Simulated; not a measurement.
# Al2Pt: convergence and level of theory in optics

Settings are changed, step by step, from a base run on Al2Pt. The cell comes from an older database entry, whose edges can differ from later determinations, mostly by under a per cent.

Calculated with an electronic-structure code; DFT, PBE, plane-wave PAW, default files, scalar-relativistic, independent-particle optical response without local fields.

The database entry behind the starting cell differs from later determinations by our own check (0.1 to 0.3 % short, probably kX units), so it need not match the best structure at ambient conditions.

### 1. Set-up

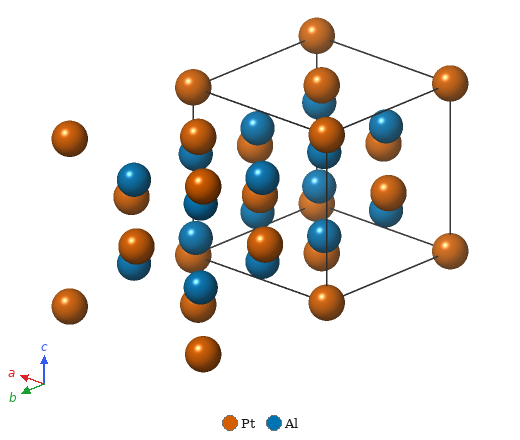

The cell as given, from a free direction (platinum orange, aluminium blue). 1×2×1 cells are drawn. This picture shows the conventional cell, with its axes. Some periodic images of atoms are drawn too.

### 2. Spectrum

With the density converged, the vertical transitions are summed over the zone.

input.yaml reads:

```yaml
crystal:
  lattice:
    - [0.0, 2.955, 2.955]
    - [2.955, 0.0, 2.955]
    - [2.955, 2.955, 0.0]
  atoms:
    - { symbol: Pt, position: [0.0, 0.0, 0.0] }
    - { symbol: Al, position: [0.75, 0.75, 0.75] }
    - { symbol: Al, position: [0.25, 0.25, 0.25] }
kpoints:
  mp_grid: { grid: [9, 9, 9] }
scf:
  occupations: { method: fermi_dirac, width: 0.05 }
hamiltonian:
  xc: pbe
  pseudopotentials: { kind: paw }
output:
  optics:
    e_range: [0, 20]
    de: 0.05
    sigma: 0.15
    drude_damping: 0.1
    nscf_kmesh: { grid: [10, 10, 10] }
    bands: { spectra_wanted_up_to: 20 }
```

Launch:

```sh
$ dft run input.yaml --threads 4 --pin off --max-ram 8192MiB --backend cpu --events-out ev --progress --plain --runs-dir out
```

Numbers of over 12 decimals in the logs are rounded to 6 here.

Output:

```text
[...]
Crystal: 3 atoms, lattice volume = 51.606 Å³
Basis set: ecut = 420 eV, 965 PW (Γ)
Bands: 16, of which v1, the nominal top of the filled ones, is band 12 counted from 1 (11 counted from 0)
[...]
Space group: Fm-3m (ITA 225), of the structure as read, at distance tolerance 3.7e-5 Å
k-points: 35 of 729
[...]
preconditioner: auto → none  [insulator: Δε(μ)=0.114 eV  Ē_g=8.309 eV  σ=0.050 eV  W_gap=0.50  n_scr=14 (ndim 8)  ℏωp=20.7 eV  f_vac=0.001  D(μ)=0.82/eV (n_scr^D=0)  ε∞_Penn≈7.2]
[...]
SCF 1 converged in 7 iterations: F = -13600.675890 eV  dr2 = 1.42e-12
[...]
SCF converged after 7 iterations
Free energy (F): -13600.675890 eV
[...]
Fermi energy:    11.480453 eV
[...]
(head of the table of spectra)
# intraband_term = drude
# n_periodic_directions = 3
# eps1_interband_at_0(xx yy zz xy xz yz) = 59.324769 59.324769 59.324769 0.000000 0.000000 -0.000000
# eps1_interband_at_0_completed(xx yy zz) = 59.390942 59.390942 59.390942
# k_sum = mesh_cells
# eps2_relative_error = 0.0022
# drude_weight_relative_error = 0.0013
# eps1_interband_at_0_relative_error = 0.0037
# f_sum_interband_n_eff(xx yy zz) = 15.388028 15.388028 15.388028
# f_sum_interband_n_eff_momentum_only(xx yy zz) = 11.664499 11.664499 11.664499
# fermi_ev = 11.406596
# fermi_mp_grid = 10 10 10
# fermi_mp_shift = 0 0 0
# occupation_method = fermi_dirac
# smearing_width_ev = 5e-2
# drude_damping_ev = 1e-1
# drude_plasma_energy_squared_ev2(xx yy zz xy xz yz) = 63.507594 63.507594 63.507594 -0.000000 -0.000000 0.000000
# drude_plasma_energy_ev(xx yy zz) = 7.969165 7.969165 7.969165
# f_sum_intraband_n_eff(xx yy zz) = 2.376914 2.376914 2.376914
# f_sum_n_eff(xx yy zz) = 17.764943 17.764943 17.764943 of n_electrons = 24.000000
```

It took 14 s on 4 threads of Arm Neoverse V1, shared host; peak memory 0.95 GiB; 54 s of CPU time.

Read-outs, printed or worked out from the files:

* main peak of the optical conductivity above 1 eV, first axis: 8.465 eV
* Drude plasma energy, first axis: 7.969 eV
* bands summed: 41
* spectra valid up to: 29.41 eV
* program's estimate of the k-sum error in Im epsilon: 0.22 %
* electrons in the f-sum: 17.76

The Im ε, any direction has structure finer than the step of the table below, so its rows give means over 2 eV, whole bins alone (the curve runs from 0.3 to 20 eV). Peaks (eV: height): 4.0: 12.7, 8.4: 6.74.

Im ε, any direction against photon energy; means over each step:

```
photon energy (eV)  Im ε, any direction
                 2                 8.27
                 4                 9.42
                 6                 4.05
                 8                 4.76
                10                 2.87
                12                 1.74
                14                 1.06
                16                0.802
                18                0.709
```

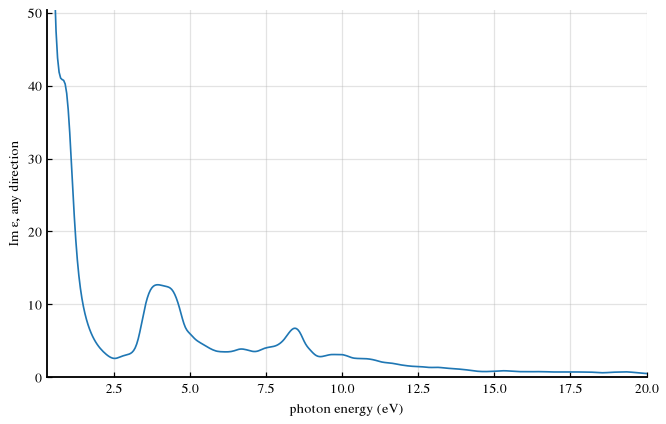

Im ε, any direction, plotted against photon energy.

### 3. Functional LDA

The cell stays as it is, so only the potential changes with the functional.

This step: DFT, LDA, plane-wave PAW, default files, scalar-relativistic, independent-particle optical response without local fields.

input.yaml: that of step 2 with these lines changed.

```diff
@@ -14,3 +14,3 @@
 hamiltonian:
-  xc: pbe
+  xc: lda
   pseudopotentials: { kind: paw }
```

Output:

```text
[...]
Crystal: 3 atoms, lattice volume = 51.606 Å³
Basis set: ecut = 420 eV, 965 PW (Γ)
Bands: 16, of which v1, the nominal top of the filled ones, is band 12 counted from 1 (11 counted from 0)
[...]
k-points: 35 of 729
[...]
SCF 1 converged in 7 iterations: F = -13273.465028 eV  dr2 = 3.10e-12
[...]
SCF converged after 7 iterations
Free energy (F): -13273.465028 eV
[...]
Fermi energy:    11.216471 eV
[...]
(head of the table of spectra)
# intraband_term = drude
# n_periodic_directions = 3
[...]
# eps1_interband_at_0_completed(xx yy zz) = 57.919839 57.919839 57.919839
# k_sum = mesh_cells
# eps2_relative_error = 0.0042
# drude_weight_relative_error = 0.0041
# eps1_interband_at_0_relative_error = 0.0193
# f_sum_interband_n_eff(xx yy zz) = 15.376519 15.376519 15.376519
# f_sum_interband_n_eff_momentum_only(xx yy zz) = 11.660158 11.660158 11.660158
# fermi_ev = 11.138832
# fermi_mp_grid = 10 10 10
# fermi_mp_shift = 0 0 0
# occupation_method = fermi_dirac
# smearing_width_ev = 5e-2
# drude_damping_ev = 1e-1
[...]
# drude_plasma_energy_ev(xx yy zz) = 7.951682 7.951682 7.951682
# f_sum_intraband_n_eff(xx yy zz) = 2.366497 2.366497 2.366497
# f_sum_n_eff(xx yy zz) = 17.743016 17.743016 17.743016 of n_electrons = 24.000000
```

The job ended after 9.9 s (4 threads; peak memory 0.83 GiB; 36 s of CPU time).

Numbers from this step:

* main peak of the optical conductivity above 1 eV, first axis: 8.419 eV
* Drude plasma energy, first axis: 7.952 eV
* spectra valid up to: 29.42 eV
* program's estimate of the k-sum error in Im epsilon: 0.42 %
* electrons in the f-sum: 17.74

The Im ε has structure finer than the step of the table below, so its rows give means over 1 eV, whole bins alone (the curve runs from 0.3 to 20 eV). Peaks (eV: height): base run 4.0: 12.7, 8.4: 6.74; functional LDA 3.9: 12.7.

The runs together. Table of Im ε by photon energy; means over each step:

```
photon energy (eV)  base run  functional LDA
                 1      32.3            32.3
                 2      4.81            4.92
                 3      4.04            4.30
                 4      12.1            12.1
                 5      6.68            6.52
                 6      3.68            3.65
                 7      3.75            3.79
                 8      5.14            5.30
                 9      4.03            3.82
                10      2.97            2.93
                11      2.36            2.35
                12      1.70            1.69
                13      1.36            1.35
                14      1.05            1.03
                15     0.841           0.842
                16     0.787           0.787
                17     0.749           0.749
                18     0.715           0.708
                19     0.703           0.699
```

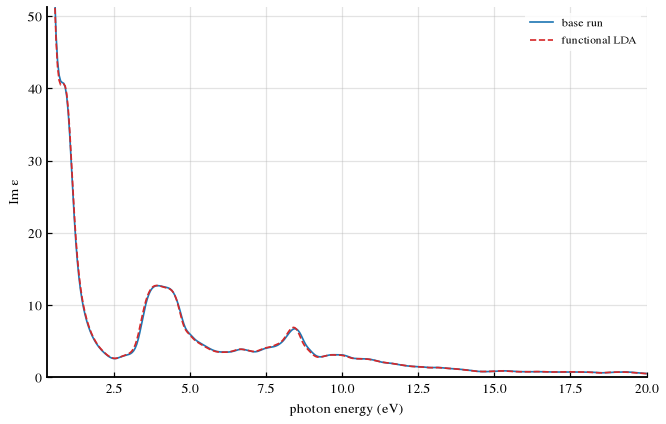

Im ε against photon energy.

The conductivity's main peak above 1 eV goes from 8.47 to 8.42 eV and the Drude plasma energy along the first axis goes from 7.97 to 7.95 eV, in 69 % of the base run's time.

### 4. Functional r2SCAN

r2SCAN is a meta-GGA; through the kinetic-energy density it tends to open gaps somewhat over a GGA.

This step: DFT, r2SCAN, plane-wave PAW, default files, scalar-relativistic, independent-particle optical response without local fields.

input.yaml: that of step 3 with these lines changed.

```diff
@@ -14,3 +14,3 @@
 hamiltonian:
-  xc: lda
+  xc: r2scan
   pseudopotentials: { kind: paw }
```

Output:

```text
[...]
Crystal: 3 atoms, lattice volume = 51.606 Å³
Basis set: ecut = 500 eV, 1363 PW (Γ), exchange–correlation on 128×128×128 points (64 copies of the dense FFT grid, shifted against one another)
Bands: 16, of which v1, the nominal top of the filled ones, is band 12 counted from 1 (11 counted from 0)
[...]
k-points: 35 of 729
[...]
SCF 1 converged in 9 iterations: F = -13620.520790 eV  dr2 = 6.71e-13
[...]
SCF converged after 9 iterations
Free energy (F): -13620.520790 eV
[...]
Fermi energy:    11.377261 eV
[...]
(head of the table of spectra)
# intraband_term = drude
# n_periodic_directions = 3
[...]
# eps1_interband_at_0_completed(xx yy zz) = 59.206892 59.206892 59.206892
# k_sum = mesh_cells
# eps2_relative_error = 0.0022
# drude_weight_relative_error = 0.0023
# eps1_interband_at_0_relative_error = 0.0037
# f_sum_interband_n_eff(xx yy zz) = 16.265659 16.265659 16.265659
# f_sum_interband_n_eff_momentum_only(xx yy zz) = 11.153579 11.153579 11.153579
# fermi_ev = 11.308858
# fermi_mp_grid = 10 10 10
# fermi_mp_shift = 0 0 0
# occupation_method = fermi_dirac
# smearing_width_ev = 5e-2
# drude_damping_ev = 1e-1
[...]
# drude_plasma_energy_ev(xx yy zz) = 8.152650 8.152650 8.152650
# f_sum_intraband_n_eff(xx yy zz) = 2.487628 2.487628 2.487628
# f_sum_n_eff(xx yy zz) = 18.753287 18.753287 18.753287 of n_electrons = 24.000000
```

Wall time 22 s (4 threads); peak memory 1.1 GiB; 86 s of CPU time.

Numbers from this step:

* main peak of the optical conductivity above 1 eV, first axis: 4.598 eV
* Drude plasma energy, first axis: 8.153 eV
* spectra valid up to: 31.11 eV
* program's estimate of the k-sum error in Im epsilon: 0.22 %
* electrons in the f-sum: 18.75

The Im ε has structure finer than the step of the table below, so its rows give means over 1 eV, whole bins alone (the curve runs from 0.3 to 20 eV). Peaks (eV: height): base run 4.0: 12.7, 8.4: 6.74; functional r2SCAN 4.5: 11.8, 9.2: 5.82.

The runs together. Im ε against photon energy; means over each step:

```
photon energy (eV)  base run  functional r2SCAN
                 1      32.3               31.8
                 2      4.81               5.15
                 3      4.04               2.80
                 4      12.1               8.87
                 5      6.68               8.77
                 6      3.68               4.14
                 7      3.75               3.37
                 8      5.14               3.44
                 9      4.03               5.03
                10      2.97               3.23
                11      2.36               2.70
                12      1.70               2.09
                13      1.36               1.54
                14      1.05               1.31
                15     0.841              0.992
                16     0.787              0.820
                17     0.749              0.762
                18     0.715              0.720
                19     0.703              0.705
```

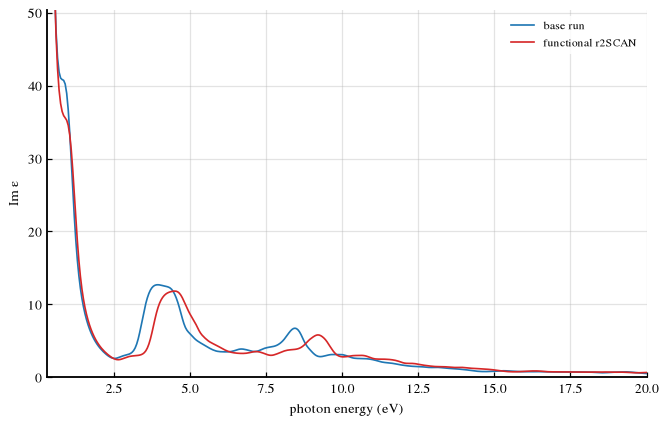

Im ε, plotted against photon energy.

The conductivity's main peak above 1 eV, at 8.47 eV before, now lies at 4.60 eV and the Drude plasma energy along the first axis goes from 7.97 to 8.15 eV, at 1.6 times the base run's time.

### 5. Spin-orbit coupling

Spin-orbit coupling splits p, d and f bands, most on heavy atoms, and doubles the states to solve for.

This step: DFT, PBE, plane-wave PAW, default files, with spin-orbit coupling, independent-particle optical response without local fields.

input.yaml: that of step 4 with these lines changed.

```diff
@@ -14,4 +14,7 @@
 hamiltonian:
-  xc: r2scan
-  pseudopotentials: { kind: paw }
+  xc: pbe
+  pseudopotentials: { kind: paw_fr }
+magnetization:
+  noncollinear: true
+  spin_orbit: true
 output:
```

Output:

```text
[...]
Crystal: 3 atoms, lattice volume = 51.606 Å³
Basis set: ecut = 420 eV, 965 PW (Γ)
Bands: 32, of which v1, the nominal top of the filled ones, is band 24 counted from 1 (23 counted from 0)
[...]
k-points: 35 of 729
[...]
SCF 1 converged in 11 iterations: F = -13635.274550 eV  dr2 = 7.29e-13
[...]
SCF converged after 11 iterations
Magnetization: |M| = 0.0000 μB,  M = (+0.0000, +0.0000, +0.0000) μB
[...]
Free energy (F): -13635.274550 eV
[...]
Fermi energy:    11.469531 eV
[...]
(head of the table of spectra)
# intraband_term = drude
# n_periodic_directions = 3
[...]
# eps1_interband_at_0_completed(xx yy zz) = 33.190305 33.190305 33.190305
# k_sum = mesh_cells
# eps2_relative_error = 0.0049
# drude_weight_relative_error = 0.0026
# eps1_interband_at_0_relative_error = 0.0053
# f_sum_interband_n_eff(xx yy zz) = 15.673166 15.673166 15.673166
# f_sum_interband_n_eff_momentum_only(xx yy zz) = 11.927034 11.927034 11.927034
# fermi_ev = 11.391901
# fermi_mp_grid = 10 10 10
# fermi_mp_shift = 0 0 0
# occupation_method = fermi_dirac
# smearing_width_ev = 5e-2
# drude_damping_ev = 1e-1
[...]
# drude_plasma_energy_ev(xx yy zz) = 7.513237 7.513237 7.513237
# f_sum_intraband_n_eff(xx yy zz) = 2.112720 2.112720 2.112720
# f_sum_n_eff(xx yy zz) = 17.785886 17.785886 17.785886 of n_electrons = 24.000000
```

Elapsed: 72 s, on 4 threads; peak memory 2 GiB.

This step gave:

* main peak of the optical conductivity above 1 eV, first axis: 4.197 eV
* Drude plasma energy, first axis: 7.513 eV
* bands summed: 82
* spectra valid up to: 29.49 eV
* program's estimate of the k-sum error in Im epsilon: 0.49 %
* electrons in the f-sum: 17.79

The Im ε has structure finer than the step of the table below, so its rows give means over 2 eV, whole bins alone (the curve runs from 0.3 to 20 eV). Peaks (eV: height): base run 4.0: 12.7, 8.4: 6.74; spin-orbit coupling 3.8: 12.4.

The runs together. The Im ε by photon energy; means over each step:

```
photon energy (eV)  base run  spin-orbit coupling
                 2      8.27                 10.8
                 4      9.42                 9.28
                 6      4.05                 4.42
                 8      4.76                 4.62
                10      2.87                 2.98
                12      1.74                 1.79
                14      1.06                 1.04
                16     0.802                0.813
                18     0.709                0.717
```

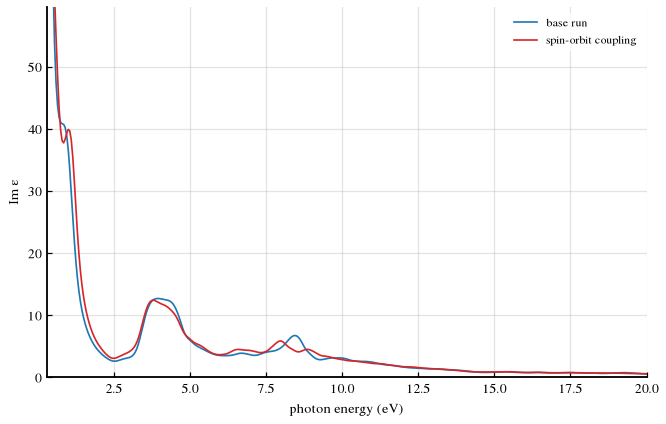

Im ε against photon energy.

The conductivity's main peak above 1 eV, at 8.47 eV before, now lies at 4.20 eV and the Drude plasma energy along the first axis goes from 7.97 to 7.51 eV, at 5.0 times the base run's time.

### 6. The ladder

Times are for 4 threads of Arm Neoverse V1, shared host. The runs compared:

```
no.                  run  main peak of the optical conductivity above 1 eV, first axis (eV)  Drude plasma energy, first axis (eV)   time  memory (GiB)
  1             spectrum                                                              8.465                                 7.969   14 s          0.95
  2       functional LDA                                                              8.419                                 7.952  9.9 s          0.83
  3    functional r2SCAN                                                              4.598                                 8.153   22 s           1.1
  4  spin-orbit coupling                                                              4.197                                 7.513   72 s           2.0
```

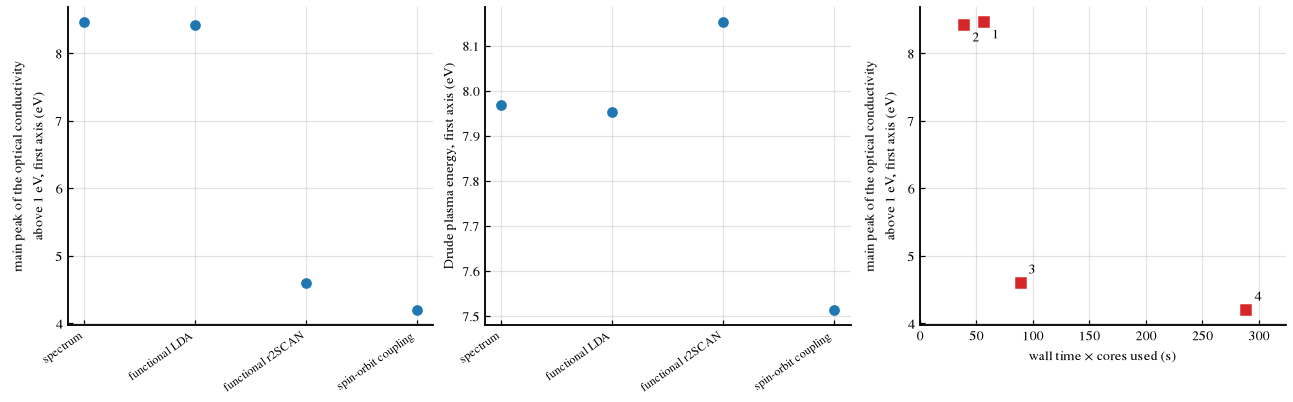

The series as plots; the last panel sets the first result against cost, with the runs numbered as in the table.

### 7. Results

- main peak of the optical conductivity above 1 eV, first axis: 8.47 eV
- Drude plasma energy, first axis: 7.97 eV

The Drude plasma energy along the first axis moves most in “spin-orbit coupling” (-6 %) and “functional r2SCAN” (+2 %). It changes by under 1 % in “functional LDA”. Along x the bare Drude plasma energy is 8.0 eV; Re ε first rises through zero at 2.87 eV, far lower, because interband transitions screen the carriers. Im ε is 3.0 there, so the loss peak at that energy is weak. In the base run ε includes the program's bounded estimate of what the bands above those summed add. The carriers' damping of 0.1 eV is typed, not computed; at 0.8 eV the carriers give 30 % of Im ε along the first axis; the rest comes from the sum over bands, which at low energy also holds close bands and the noise of the mesh. Spin-orbit coupling is left out of the base run although heavy atoms are present. The Fermi-Dirac width of 0.05 eV acts as an electron temperature of 580 K in the carriers' term.

[Logs are printed without paths, hosts, clocks, repeated set-up lines and the standing remarks that a program may print on its own settings, such as how far it seeks lower states.]

[Hosts, paths, dates, database ids (printed as entryN), source tags and the programs' standing remarks are cut or masked in the printed files.]
